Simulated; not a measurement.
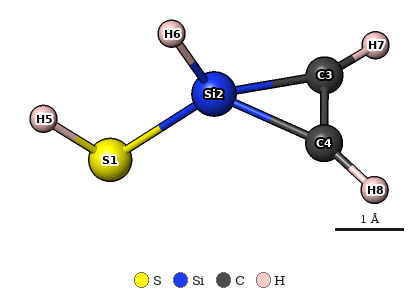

*The starting structure (ball-and-stick view, seen at a tilt; atoms are numbered from 1 in the order of the input).*

## C$_{2}$H$_{4}$SSi: molecular dynamics (part 1 of 2)

System: C$_{2}$H$_{4}$SSi.
Method: RKS revPBE/def2-SVP.

The geometry comes from this level: PBE0-D4/def2-TZVP. Figures and captions count atoms from 1; the log counts them from 0 in places.

Input:
```yaml
crystal:
  periodic: [false, false, false]
  atoms:
    - {symbol: S, position_ang: [-1.231114, 0.956564, -1.658504]}
    - {symbol: Si, position_ang: [-0.140393, 0.470007, 0.105984]}
    - {symbol: C, position_ang: [1.185235, -0.738063, 0.093879]}
    - {symbol: C, position_ang: [0.067572, -1.226012, 0.651366]}
    - {symbol: H, position_ang: [-1.550172, 2.184129, -1.217523]}
    - {symbol: H, position_ang: [-0.185937, 1.626182, 1.028378]}
    - {symbol: H, position_ang: [2.166154, -1.144200, -0.125052]}
    - {symbol: H, position_ang: [-0.219244, -2.185806, 1.065672]}
basis:
  gaussian: {orbitals: def2-SVP}
hamiltonian: {xc: {name: revPBE}}
md: {timestep: 0.5 fs, n_steps: 20, ensemble: nve, temperature: 500, initial_velocities: maxwell_boltzmann, seed: 478}
```

Run on 2 threads of Arm Neoverse V1, 23 GiB of memory available, shared host.

Run as:
```bash
dft run in.yaml --threads 2 --pin off --events-out ev --progress --plain --max-ram 4352MiB
```

What the program printed:
```
Functional definition: revPBE
  name "revPBE"
  cite "Zhang & Yang, Phys. Rev. Lett. 80, 890 (1998) doi:10.1103/PhysRevLett.80.890"
  cite "Perdew, Burke & Ernzerhof, Phys. Rev. Lett. 77, 3865 (1996) doi:10.1103/PhysRevLett.77.3865"
  parameter kappa = 1.245
  parameter beta = 0.06672455060314922
  exchange = pbe_x(kappa = kappa, mu = beta*pi^2/3)
  correlation = pbe_c(beta = beta)
949 factors; their error is unknown
mean field evaluation 1: about -20831.5722 eV, gradient 5.2e1 eV
mean field evaluation 2: about -20806.6957 eV, gradient 1.0e2 eV
mean field evaluation 4: about -20839.2196 eV, gradient 5.5e0 eV
mean field evaluation 8: about -20839.2514 eV, gradient 1.8e-1 eV
mean field evaluation 16: about -20839.2514 eV, gradient 2.7e-5 eV
mean field -20839.25143604 eV, -765.8283649224 hartree, gradient 2.7e-5 eV, S^2 0.000000; 0 other end points of the search recorded, 0 dependent functions left out
the calculation of the forces begins
reference -20839.25147400 eV, -765.8283663176 hartree; 23, 23 occupied and 61, 61 virtual orbitals, 949 factors
md step     0: t =     0.00 fs  T =   500.0 K  F+E_penalty+E_count = -20839.25143604 eV  E_kin = 0.387780 eV  conserved = -20838.86365604 eV  (27 SCF iters)
these checks for a lower state are left out or cut short: starts, cluster_reference, orbital_swaps, neighbouring_geometries, increment
949 factors; their error is unknown
mean field -20839.22756593 eV, -765.8274877121 hartree, gradient 8.1e-6 eV, S^2 0.000000; 0 other end points of the search recorded, 0 dependent functions left out
[... from here on the field's lines of each further geometry are left out, up to the last ...]
md step     1: t =     0.50 fs  T =   469.8 K  F+E_penalty+E_count = -20839.22756593 eV  E_kin = 0.364365 eV  conserved = -20838.86320097 eV  (31 SCF iters)
md step     2: t =     1.00 fs  T =   413.5 K  F+E_penalty+E_count = -20839.18294331 eV  E_kin = 0.320693 eV  conserved = -20838.86224992 eV  (31 SCF iters)
md step     3: t =     1.50 fs  T =   349.7 K  F+E_penalty+E_count = -20839.13238653 eV  E_kin = 0.271188 eV  conserved = -20838.86119818 eV  (31 SCF iters)
md step     4: t =     2.00 fs  T =   298.5 K  F+E_penalty+E_count = -20839.09206318 eV  E_kin = 0.231519 eV  conserved = -20838.86054397 eV  (31 SCF iters)
md step     5: t =     2.50 fs  T =   272.7 K  F+E_penalty+E_count = -20839.07203039 eV  E_kin = 0.211471 eV  conserved = -20838.86055921 eV  (31 SCF iters)
md step     6: t =     3.00 fs  T =   272.2 K  F+E_penalty+E_count = -20839.07218081 eV  E_kin = 0.211085 eV  conserved = -20838.86109568 eV  (30 SCF iters)
md step     7: t =     3.50 fs  T =   287.0 K  F+E_penalty+E_count = -20839.08431792 eV  E_kin = 0.222574 eV  conserved = -20838.86174415 eV  (31 SCF iters)
md step     8: t =     4.00 fs  T =   304.3 K  F+E_penalty+E_count = -20839.09814952 eV  E_kin = 0.235985 eV  conserved = -20838.86216429 eV  (31 SCF iters)
md step     9: t =     4.50 fs  T =   314.9 K  F+E_penalty+E_count = -20839.10650646 eV  E_kin = 0.244248 eV  conserved = -20838.86225878 eV  (31 SCF iters)
md step    10: t =     5.00 fs  T =   315.9 K  F+E_penalty+E_count = -20839.10709086 eV  E_kin = 0.244967 eV  conserved = -20838.86212421 eV  (30 SCF iters)
md step    11: t =     5.50 fs  T =   308.6 K  F+E_penalty+E_count = -20839.10126595 eV  E_kin = 0.239349 eV  conserved = -20838.86191702 eV  (31 SCF iters)
md step    12: t =     6.00 fs  T =   296.6 K  F+E_penalty+E_count = -20839.09178393 eV  E_kin = 0.230026 eV  conserved = -20838.86175817 eV  (31 SCF iters)
md step    13: t =     6.50 fs  T =   282.7 K  F+E_penalty+E_count = -20839.08092119 eV  E_kin = 0.219219 eV  conserved = -20838.86170214 eV  (31 SCF iters)
md step    14: t =     7.00 fs  T =   268.0 K  F+E_penalty+E_count = -20839.06959238 eV  E_kin = 0.207853 eV  conserved = -20838.86173942 eV  (31 SCF iters)
md step    15: t =     7.50 fs  T =   252.2 K  F+E_penalty+E_count = -20839.05744028 eV  E_kin = 0.195626 eV  conserved = -20838.86181408 eV  (31 SCF iters)
md step    16: t =     8.00 fs  T =   234.4 K  F+E_penalty+E_count = -20839.04363822 eV  E_kin = 0.181786 eV  conserved = -20838.86185202 eV  (31 SCF iters)
md step    17: t =     8.50 fs  T =   214.3 K  F+E_penalty+E_count = -20839.02797922 eV  E_kin = 0.166183 eV  conserved = -20838.86179575 eV  (28 SCF iters)
md step    18: t =     9.00 fs  T =   193.5 K  F+E_penalty+E_count = -20839.01168638 eV  E_kin = 0.150039 eV  conserved = -20838.86164761 eV  (31 SCF iters)
md step    19: t =     9.50 fs  T =   175.2 K  F+E_penalty+E_count = -20838.99733692 eV  E_kin = 0.135850 eV  conserved = -20838.86148646 eV  (31 SCF iters)
the calculation of the forces begins
reference -20838.98772374 eV, -765.8186736741 hartree; 23, 23 occupied and 61, 61 virtual orbitals, 949 factors
949 factors; their error is unknown
mean field evaluation 192: about -20838.9877 eV, gradient 6.8e-3 eV
mean field -20838.98768575 eV, -765.8186722781 hartree, gradient 1.5e-5 eV, S^2 0.000000; 1 other end points of the search recorded, 0 dependent functions left out
the calculation of the forces begins
reference -20838.98772374 eV, -765.8186736741 hartree; 23, 23 occupied and 61, 61 virtual orbitals, 949 factors
md step    20: t =    10.00 fs  T =   162.8 K  F+E_penalty+E_count = -20838.98768575 eV  E_kin = 0.126259 eV  conserved = -20838.86142640 eV  (28 SCF iters)
```

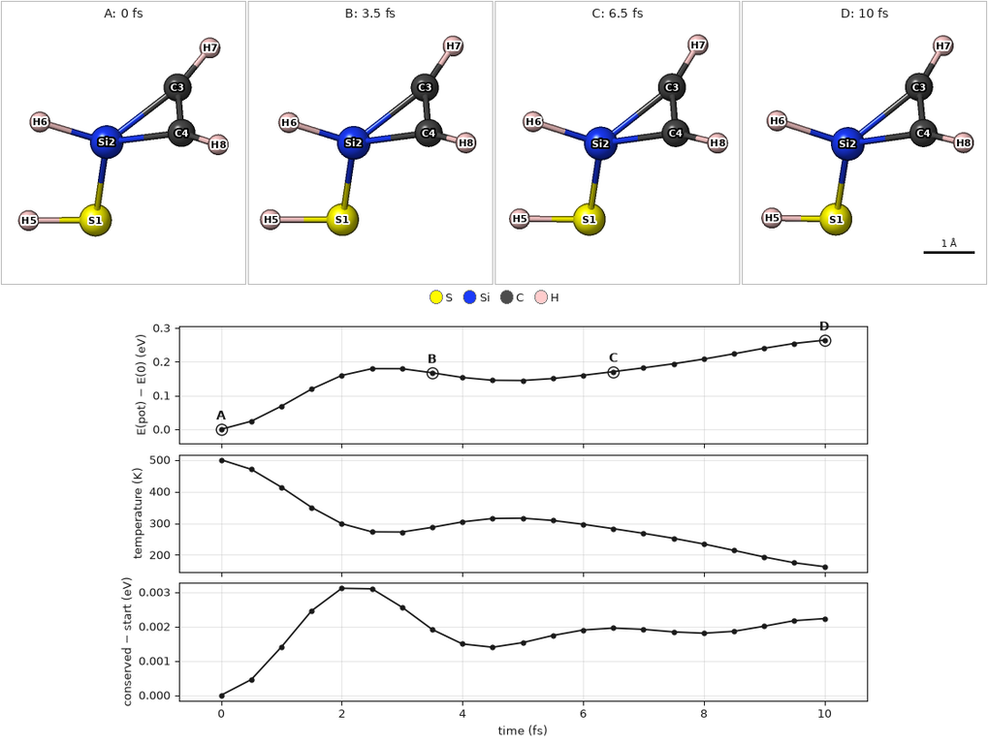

*Frames of the molecular dynamics (ball-and-stick, seen at a tilt) above the curves, on which the letters mark them.*

The trajectory kept here has 21 frames over 10 fs. The temperature starts at 500 K, ranges from 163 to 500 K and averages 246 K over the second half. The potential energy ends 0.264 eV above its first value. The conserved quantity stays within 0.0031 eV. After an unweighted best fit of the last frame on the first, the root-mean-square displacement is 0.09 Å, and H7 has moved furthest (0.17 Å).

```
Total energy: -20838.98772374 eV, -765.8186736741 hartree
Atom 0 at    -1.220043     0.963033    -1.636747 Å, force    -0.501291    -1.743491    -2.305120 eV/Å
Atom 1 at    -0.160971     0.474382     0.062049 Å, force     0.950600     0.063549     2.475323 eV/Å
Atom 2 at     1.199651    -0.744667     0.100531 Å, force    -1.518042     0.403197     0.303005 eV/Å
Atom 3 at     0.057080    -1.260090     0.692871 Å, force     1.143797    -0.092800    -0.528713 eV/Å
Atom 4 at    -1.488878     2.151409    -1.226230 Å, force    -0.502760     2.118657     0.725985 eV/Å
Atom 5 at    -0.169692     1.711208     1.030458 Å, force    -0.059238    -0.805228    -0.568651 eV/Å
Atom 6 at     2.222575    -0.943557    -0.208167 Å, force     0.466688    -0.657852     0.091290 eV/Å
Atom 7 at    -0.178740    -2.281655     1.113729 Å, force     0.020247     0.713967    -0.193117 eV/Å
Dipole moment:     0.052124     0.095784     0.053977 e Å
```

Trajectory as extended XYZ (Å, eV, eV/Å), 21 frames, from step=0 to step=20:
```
8
Properties=species:S:1:pos:R:3:forces:R:3 step=0 time_fs=0.0 energy=-20839.25144 temperature=500.0
S    -1.2311    0.9566   -1.6585   -0.2004  -0.3063  -0.6722
Si   -0.1404    0.4700    0.1060   -0.2851   0.7116   0.0528
C     1.1852   -0.7381    0.0939    0.7555   0.1248  -0.2739
C     0.0676   -1.2260    0.6514   -0.5580  -0.4493   0.3840
H    -1.5502    2.1841   -1.2175   -0.1293   0.4605   0.1466
H    -0.1859    1.6262    1.0284   -0.0015   0.2885   0.2484
H     2.1662   -1.1442   -0.1251    0.6363  -0.2289  -0.1546
H    -0.2192   -2.1858    1.0657   -0.2174  -0.6009   0.2688
8
Properties=species:S:1:pos:R:3:forces:R:3 step=1 time_fs=0.5 energy=-20839.22757 temperature=469.8
S    -1.2300    0.9561   -1.6569   -0.3713   0.1813  -0.5795
Si   -0.1416    0.4703    0.1034   -0.2080   0.4401   0.0016
C     1.1845   -0.7392    0.0950    0.6322   0.2441  -0.2800
C     0.0668   -1.2278    0.6536   -0.2815   0.2585   0.0452
H    -1.5521    2.2031   -1.2107   -0.0030  -0.0218  -0.0217
H    -0.1843    1.6174    1.0166   -0.0118   0.4747   0.4086
H     2.1691   -1.1265   -0.1322    0.6817  -0.2994  -0.1456
H    -0.2084   -2.1727    1.0586   -0.4383  -1.2775   0.5715
8
Properties=species:S:1:pos:R:3:forces:R:3 step=2 time_fs=1.0 energy=-20839.18294 temperature=413.5
S    -1.2288    0.9556   -1.6554   -0.5280   0.6202  -0.5053
Si   -0.1428    0.4706    0.1009   -0.1321   0.1810  -0.0391
C     1.1840   -0.7402    0.0961    0.5680   0.3294  -0.2964
C     0.0660   -1.2295    0.6558   -0.0229   0.9117  -0.2692
H    -1.5540    2.2221   -1.2040    0.1090  -0.4549  -0.1714
H    -0.1826    1.6098    1.0059   -0.0210   0.6487   0.5580
H     2.1736   -1.1095   -0.1397    0.6591  -0.3412  -0.1216
H    -0.1985   -2.1627    1.0530   -0.6321  -1.8948   0.8450
8
Properties=species:S:1:pos:R:3:forces:R:3 step=3 time_fs=1.5 energy=-20839.13239 temperature=349.7
S    -1.2278    0.9552   -1.6539   -0.6661   0.9940  -0.4545
Si   -0.1440    0.4710    0.0983   -0.0591  -0.0497  -0.0609
C     1.1835   -0.7412    0.0972    0.5695   0.3847  -0.3268
C     0.0651   -1.2310    0.6580    0.1816   1.3936  -0.5084
H    -1.5556    2.2399   -1.1977    0.2027  -0.8222  -0.2971
H    -0.1810    1.6038    0.9964   -0.0289   0.7980   0.6867
H     2.1798   -1.0933   -0.1475    0.5686  -0.3575  -0.0813
H    -0.1902   -2.1572    1.0493   -0.7683  -2.3410   1.0423
8
Properties=species:S:1:pos:R:3:forces:R:3 step=4 time_fs=2.0 energy=-20839.09206 temperature=298.5
S    -1.2267    0.9549   -1.6524   -0.7843   1.2968  -0.4281
Si   -0.1452    0.4713    0.0957    0.0103  -0.2372  -0.0555
C     1.1832   -0.7421    0.0982    0.6317   0.4167  -0.3716
C     0.0643   -1.2323    0.6601    0.3046   1.6028  -0.6294
H    -1.5568    2.2558   -1.1920    0.2769  -1.1175  -0.3970
H    -0.1795    1.5996    0.9887   -0.0353   0.9104   0.7847
H     2.1872   -1.0780   -0.1555    0.4198  -0.3541  -0.0262
H    -0.1837   -2.1573    1.0481   -0.8236  -2.5180   1.1231
8
Properties=species:S:1:pos:R:3:forces:R:3 step=5 time_fs=2.5 energy=-20839.07203 temperature=272.7
S    -1.2257    0.9546   -1.6510   -0.8826   1.5289  -0.4253
Si   -0.1464    0.4717    0.0931    0.0756  -0.3707  -0.0158
C     1.1830   -0.7429    0.0991    0.7394   0.4328  -0.4278
C     0.0636   -1.2332    0.6621    0.3380   1.4942  -0.6149
H    -1.5573    2.2690   -1.1874    0.3319  -1.3410  -0.4715
H    -0.1780    1.5976    0.9827   -0.0400   0.9759   0.8438
H     2.1957   -1.0635   -0.1635    0.2295  -0.3388   0.0405
H    -0.1792   -2.1634    1.0497   -0.7917  -2.3813   1.0710
```

Run time: the run behind this (8 atoms in its input) needed 27 s on 2 threads of Arm Neoverse V1. The machine was shared, so the time is rough. The program was a development build.
